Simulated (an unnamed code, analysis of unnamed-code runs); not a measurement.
# SrAl2S4 (Cccm): the host for defect calculations

Aim: the runs on the perfect crystal SrAl2S4 (Cccm) that a defect calculation needs first.

Method: plane-wave PAW DFT, LDA; relaxation of the host's cell and atoms, in the first sound run; inputs show where later runs differ, in the unnamed code.

### 1. The starting structure

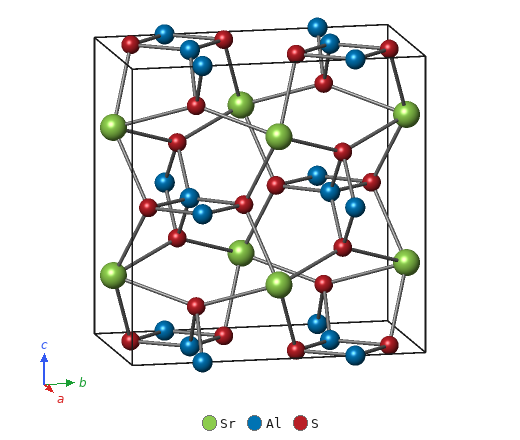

The starting structure, seen slightly off an axis (strontium green, aluminium blue, sulfur red). This picture shows the conventional cell, with its axes. Some periodic images of atoms are drawn too.

### 2. Host cell relaxation

Lattice and positions are set free, within the symmetry that the program keeps.

Contents of cell/input.yaml:

```yaml
crystal:
  lattice:
    - [2.9654553, -5.2730813, 0.0]
    - [2.9654553, 5.2730813, 0.0]
    - [0.0, 0.0, 10.5868892]
  atoms:
    - { symbol: Sr, position: [0.5, 0.5, 0.25] }
    - { symbol: Sr, position: [0.5, 0.5, 0.75] }
    - { symbol: Al, position: [0.76168998, 0.24042038, 0.0] }
    - { symbol: Al, position: [0.23831002, 0.75957962, 0.0] }
    - { symbol: Al, position: [0.75957962, 0.23831002, 0.5] }
    - { symbol: Al, position: [0.24042038, 0.76168998, 0.5] }
    - { symbol: S, position: [0.35508661, 0.17671087, 0.0] }
    - { symbol: S, position: [0.64491339, 0.82328913, 0.0] }
    - { symbol: S, position: [0.82328913, 0.64491339, 0.5] }
    - { symbol: S, position: [0.17671087, 0.35508661, 0.5] }
    - { symbol: S, position: [0.5, 0.0, 0.33887096] }
    - { symbol: S, position: [0.0, 0.5, 0.16112904] }
    - { symbol: S, position: [0.5, 0.0, 0.66112904] }
    - { symbol: S, position: [0.0, 0.5, 0.83887096] }
basis:
  ecutwfc: 420
  xc_grid: 2
hamiltonian:
  xc: lda
kpoints:
  mp_grid: { grid: [6, 6, 3] }
scf:
  occupations: { method: fixed }
  max_iter: 100
relax:
  f_tol: 0.005
  max_steps: 60
  cell: {}
output:
  forces: true
  stress: true
checkpoint:
  write: "../cell.run"
  compress: false
  write_wavefunctions: false
  write_every: 100000
```

Launch:

```sh
$ dft run input.yaml --threads 4 --pin off --max-ram 7536MiB --backend cpu --events-out ev --progress --plain --runs-dir out
```

Numbers of over 12 decimals in the logs are rounded to 6 here.

The program printed:

```text
[... repeated set-up lines and file paths are left out, and long positions are rounded to six places ...]
Engine: dft, x86_64-unknown-linux-gnu
Pseudopotentials: kind: paw
Pseudopotential: Sr, paw, valence charge 10, recommended cutoff 420 eV (normal), Sr.paw
Pseudopotential: Al, paw, valence charge 3, recommended cutoff 420 eV (normal), Al.paw
Pseudopotential: S, paw, valence charge 6, recommended cutoff 420 eV (normal), S.paw
Functional definition: SPW92
  exchange = slater_x
  correlation = pw_c
Crystal: 14 atoms, lattice volume = 331.096 Å³
Basis set: ecut = 420 eV, 6467 PW (Γ), exchange–correlation on 90×90×144 points (8 copies of the dense FFT grid, shifted against one another)
Bands: 54, of which v1, the nominal top of the filled ones, is band 40 counted from 1 (39 counted from 0)
Symmetry: 8 space group operations
Space group: Cccm (ITA 66), of the structure as read, at distance tolerance 6.9e-5 Å
k-points: 26 of 108
Non-local potential: Sr, projectors of the file, l = 0: 3, l = 1: 2, l = 2: 2
Non-local potential: Al, projectors of the file, l = 0: 2, l = 1: 2, l = 2: 1
Non-local potential: S, projectors of the file, l = 0: 2, l = 1: 2, l = 2: 2
PAW form: soft (Blöchl's): semilocal exchange-correlation on the pseudo side does not see the compensation charge
PAW frozen core: Sr, regenerated for the run's functional, and the local potential with it (the file was generated under x = pbe(κ = 0.804, μ = 0.219515), c = pbe(β = 0.066725))
PAW frozen core: Al, regenerated for the run's functional, and the local potential with it (the file was generated under x = pbe(κ = 0.804, μ = 0.219515), c = pbe(β = 0.066725))
PAW frozen core: S, regenerated for the run's functional, and the local potential with it (the file was generated under x = pbe(κ = 0.804, μ = 0.219515), c = pbe(β = 0.066725))
PAW one-centre angular grid: Sr, 110 points (default); XC on 64 Gauss nodes
PAW one-centre angular grid: Al, 110 points (default); XC on 64 Gauss nodes
PAW one-centre angular grid: S, 110 points (default); XC on 64 Gauss nodes
Initial density: superposition of atomic densities (neutral atoms: chi_scale 0, normalization atom), corrected by the library's trained network
Initial wavefunctions: pseudopotential atomic-orbital guess
Functional: x = slater, c = lda
SCF iter   1: F=—  HF=-15917.241635 eV  |F-HF|=—  |Δ(HF+E_count)|=         —  Δρ=5.08e-3  dr2=8.94e-2  ethr=1.77e-3  ⟨swp⟩=6.3  Hψ=5821  notcnv=0  defer=288
preconditioner: auto → Resta (q_TF=auto, 2.153 Å⁻¹)  ε∞=3.4  [insulator: Δε(μ)=3.598 eV  Ē_g=11.386 eV  n_scr=46 (ndim 8)  ℏωp=17.8 eV  f_vac=0.039  ε∞_Penn≈3.4]
SCF iter   2: F=—  HF=-15917.222285 eV  |F-HF|=—  |Δ(HF+E_count)|=   1.93e-2  Δρ=2.61e-3  dr2=1.95e-2  ethr=1.12e-4  ⟨swp⟩=3.1  Hψ=2208  notcnv=0  defer=311
SCF iter   3: F=—  HF=-15917.216685 eV  |F-HF|=—  |Δ(HF+E_count)|=   5.60e-3  Δρ=4.51e-4  dr2=7.55e-4  ethr=2.43e-5  ⟨swp⟩=3.6  Hψ=1894  notcnv=0  defer=182
automatic band count: iteration 3 solves 49 bands in place of 54: the levels show a gap, and the empty bands left out lie too high to hold charge; the band table lists the bands solved (type scf.n_extra_bands for more)
SCF iter   4: F=—  HF=-15917.216576 eV  |F-HF|=—  |Δ(HF+E_count)|=   1.09e-4  Δρ=7.43e-5  dr2=2.64e-5  ethr=9.43e-7  ⟨swp⟩=2.3  Hψ=1893  notcnv=0  defer=182
SCF iter   5: F=—  HF=-15917.216741 eV  |F-HF|=—  |Δ(HF+E_count)|=   1.65e-4  Δρ=1.70e-5  dr2=2.67e-6  ethr=3.30e-8  ⟨swp⟩=2.5  Hψ=2235  notcnv=0  defer=181
SCF iter   6: F=—  HF=-15917.216743 eV  |F-HF|=—  |Δ(HF+E_count)|=   1.69e-6  Δρ=6.15e-6  dr2=2.56e-7  ethr=3.34e-9  ⟨swp⟩=2.0  Hψ=1841  notcnv=0  defer=181
SCF iter   7: F=-15917.216743 eV  HF=-15917.216743 eV  |F-HF|=1.87e-10  |Δ(HF+E_count)|=   1.07e-7  Δρ=1.72e-6  dr2=1.77e-8  ethr=1.25e-10  ⟨swp⟩=5.0  Hψ=4986  notcnv=0
SCF 1 converged in 7 iterations: F = -15917.216743 eV  dr2 = 1.77e-8
  greatest PAW one-centre occupation: 0.986 electrons in one spin orbital (limit 2), on the Sr atom at site 1 (counted from 0), in its partial waves of l = 0
relax step   1: F+E_penalty+E_count = -15917.21674271 eV  Δ(F+E_penalty+E_count) = +0.000e0 eV  max|allowed force component| = 1.676e-1 eV/Å  Δτ_max = 0.0000 Å  P = -2.344 GPa  Ω = 331.096 Å³  (7 SCF iters, dr2 threshold 1.00e-7 eV, accepted)
[... the SCF cycles and remarks between the steps are left out from here to the last step ...]
relax step   2: F+E_penalty+E_count = -15917.34467589 eV  Δ(F+E_penalty+E_count) = -1.279e-1 eV  max|allowed force component| = 2.679e-1 eV/Å  Δτ_max = 0.0998 Å  P = +1.428 GPa  Ω = 296.288 Å³  energy of the carried Pulay correction = +3.894e-3 eV  (6 SCF iters, dr2 threshold 1.40e-6 eV, accepted)
relax step   3: F+E_penalty+E_count = -15917.43400328 eV  Δ(F+E_penalty+E_count) = -8.933e-2 eV  max|allowed force component| = 2.185e-2 eV/Å  Δτ_max = 0.0471 Å  P = -0.263 GPa  Ω = 309.676 Å³  energy of the carried Pulay correction = +2.346e-3 eV  (6 SCF iters, dr2 threshold 1.40e-6 eV, accepted)
relax step   4: F+E_penalty+E_count = -15917.43578562 eV  Δ(F+E_penalty+E_count) = -1.782e-3 eV  max|allowed force component| = 1.732e-2 eV/Å  Δτ_max = 0.0047 Å  P = -0.037 GPa  Ω = 308.069 Å³  energy of the carried Pulay correction = +2.529e-3 eV  (5 SCF iters, dr2 threshold 1.87e-7 eV, accepted)
relax step   5: F+E_penalty+E_count = -15917.43591727 eV  Δ(F+E_penalty+E_count) = -1.316e-4 eV  max|allowed force component| = 1.235e-2 eV/Å  Δτ_max = 0.0014 Å  P = +0.009 GPa  Ω = 307.851 Å³  energy of the carried Pulay correction = +2.553e-3 eV  (4 SCF iters, dr2 threshold 1.87e-8 eV, accepted)
relax step   6: F+E_penalty+E_count = -15917.43597724 eV  Δ(F+E_penalty+E_count) = -5.997e-5 eV  max|allowed force component| = 1.358e-3 eV/Å  Δτ_max = 0.0029 Å  P = -0.005 GPa  Ω = 307.930 Å³  energy of the carried Pulay correction = +2.544e-3 eV  (4 SCF iters, dr2 threshold 9.54e-9 eV, accepted)
Basis set: ecut = 420 eV, 5951 PW (Γ), exchange–correlation on 80×80×144 points (8 copies of the dense FFT grid, shifted against one another)
Initial wavefunctions: pseudopotential atomic-orbital guess (no wavefunctions were taken with the density)
iter 1 solved again at ethr=4.01e-7 eV; its pass at ethr=3.10e-3 eV (dr2=3.21e-4 eV) is discarded
SCF iter   1: F=—  HF=-15917.434040 eV  |F-HF|=—  |Δ(HF+E_count)|=         —  Δρ=4.20e-5  dr2=5.74e-7  ethr=4.01e-7  ⟨swp⟩=3.9  Hψ=9670  notcnv=0  defer=310
SCF iter   2: F=—  HF=-15917.434185 eV  |F-HF|=—  |Δ(HF+E_count)|=   1.45e-4  Δρ=2.21e-5  dr2=1.55e-7  ethr=7.17e-10  ⟨swp⟩=3.5  Hψ=2849  notcnv=0  defer=309
SCF iter   3: F=—  HF=-15917.434185 eV  |F-HF|=—  |Δ(HF+E_count)|=   3.08e-7  Δρ=9.88e-7  dr2=2.35e-9  ethr=1.94e-10  ⟨swp⟩=2.0  Hψ=2241  notcnv=0  defer=309
SCF iter   4: F=—  HF=-15917.434185 eV  |F-HF|=—  |Δ(HF+E_count)|=  3.38e-10  Δρ=2.45e-7  dr2=1.94e-10  ethr=2.94e-12  ⟨swp⟩=2.0  Hψ=2129  notcnv=0  defer=309
SCF iter   5: F=-15917.434185 eV  HF=-15917.434185 eV  |F-HF|=5.46e-12  |Δ(HF+E_count)|=  7.28e-12  Δρ=6.94e-8  dr2=2.82e-11  ethr=1.00e-12  ⟨swp⟩=4.0  Hψ=4602  notcnv=0
SCF 7 converged in 5 iterations: F = -15917.434185 eV  dr2 = 2.82e-11
relax step   7: F+E_penalty+E_count = -15917.43418512 eV  Δ(F+E_penalty+E_count) = +1.792e-3 eV  max|allowed force component| = 1.214e-3 eV/Å  Δτ_max = 0.0000 Å  P = -0.013 GPa  Ω = 307.930 Å³  stress off target by 1.39e-2 GPa  SCF on the basis re-selected at this cell (its energy is not comparable with the rows above)  (5 SCF iters)
basis re-selected at this cell: Δ(F+E_penalty+E_count) = +1.792e-3 eV, ΔP = -0.008 GPa vs the last step (what re-selecting the basis moved, of the pressure what is left beyond the Pulay correction that the steps carried, after the strain that the cell walked [...]
SCF converged after 5 iterations
Free energy (F): -15917.434185 eV
Harris-Foulkes:  -15917.434185 eV  (|F-HF|=5.46e-12)
Internal energy: -15917.434185 eV  (E = F + TS)
E sigma→0 (E₀):  -15917.434185 eV
Fermi energy:    4.678320 eV
--- Per-component energies (eV) ---
  E_band       = -230.083356
  E_kinetic    = 1456.075698
  E_local      = -2528.481059  (includes V_loc(G=0)·N_el)
  E_nonlocal   = 690.508012
  E_hartree    = 726.299531
  E_xc         = -1278.825348
  E_vxc        = -1153.401895  (∫ρ·V_xc dr)
  E_paw        = -11518.590910  (= ΣΔE_a)
  E_vpaw       = -147.382991  (= ΣTr[D̂ρ^β])
  E_aug_tail   = -0.000008  (compensation charges beyond the density's cutoff)
  E_ewald      = -3466.456818
  E_core_change = 2.036717  (= ΣΔE_core)
  E_smearing   = -0.000000  (= −TS)
  E_closure    = -0.000000  (closes the sum)
  Σ components = -15917.434185   (vs F -15917.434185, Δ=0.00e0)
--- Forces (eV/Å), atoms counted from 1 ---
  atom   1  Sr     0.00000000     0.00000000     0.00000000
  atom   2  Sr     0.00000000     0.00000000     0.00000000
  atom   3  Al    -0.00059448    -0.00025512     0.00000000
  atom   4  Al     0.00059448     0.00025512     0.00000000
  atom   5  Al     0.00059448    -0.00025512     0.00000000
  atom   6  Al    -0.00059448     0.00025512     0.00000000
  atom   7  S     -0.00117024    -0.00121411     0.00000000
  atom   8  S      0.00117024     0.00121411     0.00000000
  atom   9  S      0.00117024    -0.00121411     0.00000000
  atom  10  S     -0.00117024     0.00121411     0.00000000
  atom  11  S      0.00000000    -0.00000000     0.00072432
  atom  12  S      0.00000000     0.00000000    -0.00072432
  atom  13  S      0.00000000     0.00000000    -0.00072432
  atom  14  S      0.00000000     0.00000000     0.00072432
  max |Σ_I F_I| component: 7.45e-20 eV/Å
--- Stress (GPa, compression-positive) ---
       -0.012439       0.000000       0.000000
        0.000000      -0.011666       0.000000
        0.000000       0.000000      -0.013925
  P = ⅓ Tr σ = -0.0127 GPa (-0.127 kbar)
--- Relaxed structure (6 steps of the walk, 6 accepted, 1 SCFs on fresh bases) ---
  F+E_penalty+E_count = -15917.43418512 eV   max|allowed force component| = 1.214e-3 eV/Å   (the final SCF, on the basis selected at the relaxed cell)
  cell:  # Å, volume = 307.9296 Å³
    - [2.936829, -5.105510, 0.0]
    - [2.936829, 5.105510, 0.0]
    - [0.0, 0.0, 10.268421]
  atoms:
    - { symbol: Sr, position: [0.500000, 0.500000, 0.25] }
    - { symbol: Sr, position: [0.500000, 0.500000, 0.75] }
    - { symbol: Al, position: [0.763347, 0.239293, 0] }
    - { symbol: Al, position: [0.236653, 0.760707, 0] }
    - { symbol: Al, position: [0.760707, 0.236653, 0.5] }
    - { symbol: Al, position: [0.239293, 0.763347, 0.5] }
    - { symbol: S, position: [0.351274, 0.183664, 0] }
    - { symbol: S, position: [0.648726, 0.816336, 0] }
    - { symbol: S, position: [0.816336, 0.648726, 0.5] }
    - { symbol: S, position: [0.183664, 0.351274, 0.5] }
    - { symbol: S, position: [0.500000, 0.0, 0.333396] }
    - { symbol: S, position: [0.0, 0.500000, 0.166604] }
    - { symbol: S, position: [0.500000, 0.0, 0.666604] }
    - { symbol: S, position: [0.0, 0.500000, 0.833396] }
```

It took 20 s on 4 threads of Intel Xeon 6975P-C (Granite Rapids), shared host; peak memory 0.97 GiB.

Step by step:

| step | energy less that of the first step (eV) | largest force component (eV/Å) | pressure (GPa) | volume (Å³) |
| --- | --- | --- | --- | --- |
| 1 | 0.0000 | 0.1676 | -2.34 | 331.10 |
| 2 | -0.1279 | 0.2679 | 1.43 | 296.29 |
| 3 | -0.2173 | 0.0218 | -0.26 | 309.68 |
| 4 | -0.2190 | 0.0173 | -0.04 | 308.07 |
| 5 | -0.2192 | 0.0124 | 0.01 | 307.85 |
| 6 | -0.2192 | 0.0014 | 0.00 | 307.93 |
| 7* | -0.2174 | 0.0012 | -0.01 | 307.93 |

Relaxation steps marked * repeat the geometry before them on a plane-wave basis chosen anew for their cell, so energy and pressure can jump there.

Forces are held to the 8 operations that the run works with; a distortion that breaks them can't arise in this run.

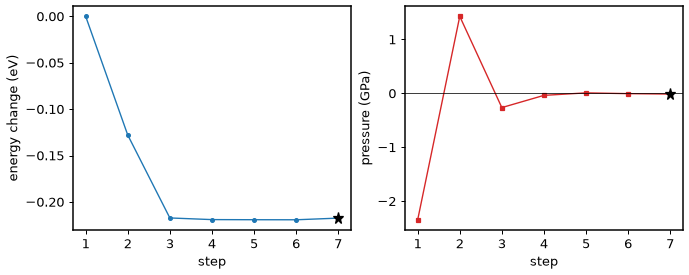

Energy and pressure along the relaxation. Stars mark steps on a basis chosen anew.

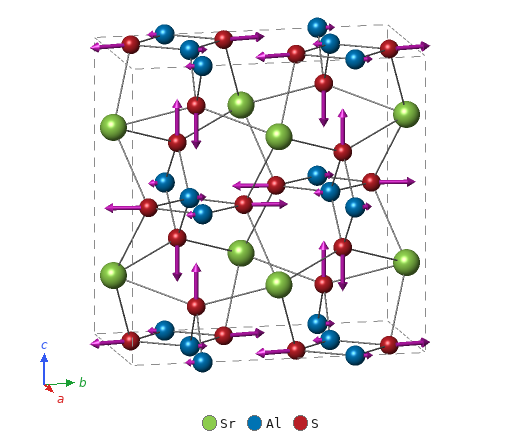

Displacements in the relaxation, exaggerated, measured against the changing cell; the longest in the cell stands for 0.06 Å. Some periodic images of atoms are drawn too.

| conventional cell, symmetrised | before | after | change |
| --- | --- | --- | --- |
| a (Å) | 5.931 | 5.874 | -1.0 % |
| b (Å) | 10.546 | 10.211 | -3.2 % |
| c (Å) | 10.587 | 10.268 | -3.0 % |
| volume (Å³/atom) | 23.65 | 21.99 | -7.0 % |

The atoms that moved most (Å, as changes of fractional coordinates times the final cell):

| atom | dx | dy | dz | length |
| --- | --- | --- | --- | --- |
| S13 | 0.000 | 0.000 | 0.056 | 0.056 |
| S14 | 0.000 | 0.000 | -0.056 | 0.056 |
| S11 | 0.000 | 0.000 | -0.056 | 0.056 |
| S12 | 0.000 | 0.000 | 0.056 | 0.056 |
| S7 | 0.009 | 0.055 | 0.000 | 0.056 |
| S10 | 0.009 | -0.055 | 0.000 | 0.056 |
| S9 | -0.009 | 0.055 | 0.000 | 0.056 |
| S8 | -0.009 | -0.055 | 0.000 | 0.056 |

Numbers from this step:

```yaml
pressure: -0.01268 GPa
```

The relaxation ends with a largest force component of 0.0012 eV/Å and a pressure of -0.01 GPa.

### 3. Primitive cell on a dense mesh

A dense mesh gives the host's converged energy, against which the supercell's sampling is tested.

This step: plane-wave PAW DFT, LDA; single point of the host's primitive cell on a dense mesh (unnamed code).

Contents of dense/input.yaml:

```yaml
crystal:
  lattice:
    - [2.9368291447, -5.1055103776, 0.0]
    - [2.9368291447, 5.1055103776, 0.0]
    - [0.0, 0.0, 10.2684208001]
  atoms:
    - { symbol: Sr, position: [0.5, 0.5, 0.25] }
    - { symbol: Sr, position: [0.5, 0.5, 0.75] }
    - { symbol: Al, position: [0.7633470908, 0.2392925612, 0.0] }
    - { symbol: Al, position: [0.2366529092, 0.7607074388, 0.0] }
    - { symbol: Al, position: [0.7607074388, 0.2366529092, 0.5] }
    - { symbol: Al, position: [0.2392925612, 0.7633470908, 0.5] }
    - { symbol: S, position: [0.3512741312, 0.1836644253, 0.0] }
    - { symbol: S, position: [0.6487258688, 0.8163355747, 0.0] }
    - { symbol: S, position: [0.8163355747, 0.6487258688, 0.5] }
    - { symbol: S, position: [0.1836644253, 0.3512741312, 0.5] }
    - { symbol: S, position: [0.5, 0.0, 0.3333962023] }
    - { symbol: S, position: [0.0, 0.5, 0.1666037977] }
    - { symbol: S, position: [0.5, 0.0, 0.6666037977] }
    - { symbol: S, position: [0.0, 0.5, 0.8333962023] }
basis:
  ecutwfc: 420
  xc_grid: 2
hamiltonian:
  xc: lda
kpoints:
  mp_grid: { grid: [6, 6, 3] }
scf:
  occupations: { method: fermi_dirac, width: 0.01 }
  max_iter: 80
```

The program printed:

```text
[...]
Crystal: 14 atoms, lattice volume = 307.930 Å³
Basis set: ecut = 420 eV, 5951 PW (Γ), exchange–correlation on 80×80×144 points (8 copies of the dense FFT grid, shifted against one another)
Bands: 54, of which v1, the nominal top of the filled ones, is band 40 counted from 1 (39 counted from 0)
Symmetry: 8 space group operations
[...]
k-points: 26 of 108
[...]
SCF iter   1: F=—  HF=-15917.458233 eV  |F-HF|=—  |Δ(HF+E_count)|=         —  Δρ=5.26e-3  dr2=8.42e-2  ethr=1.77e-3  ⟨swp⟩=9.9  Hψ=8277  notcnv=0  defer=15
[...]
SCF iter   7: F=-15917.434185 eV  HF=-15917.434185 eV  |F-HF|=2.33e-8  |Δ(HF+E_count)|=   1.96e-7  Δρ=3.00e-6  dr2=4.65e-8  ethr=3.85e-10  ⟨swp⟩=3.0  Hψ=2966  notcnv=0
SCF 1 converged in 7 iterations: F = -15917.434185 eV  dr2 = 4.65e-8
[...]
SCF converged after 7 iterations
Free energy (F): -15917.434185 eV
[...]
Internal energy: -15917.434185 eV  (E = F + TS)
E sigma→0 (E₀):  -15917.434185 eV
Fermi energy:    6.488685 eV
[...]
```

Run time: 3.1 s. Hardware: 4 threads; peak memory 0.9 GiB; 12 s of CPU time.

[end of part 1 of 3]

[Logs are printed without paths, hosts, clocks, repeated set-up lines and the standing remarks that a program may print on its own settings, such as how far it seeks lower states.]

[Hosts, paths, dates, database ids (printed as entryN), source tags and the programs' standing remarks are cut or masked in the printed files.]

[Runs of the host that timed out are not shown.]

[For some hosts the program warned that the k-mesh of the response run may be too coarse for force constants and the static dielectric constant; such warnings are not always shown.]
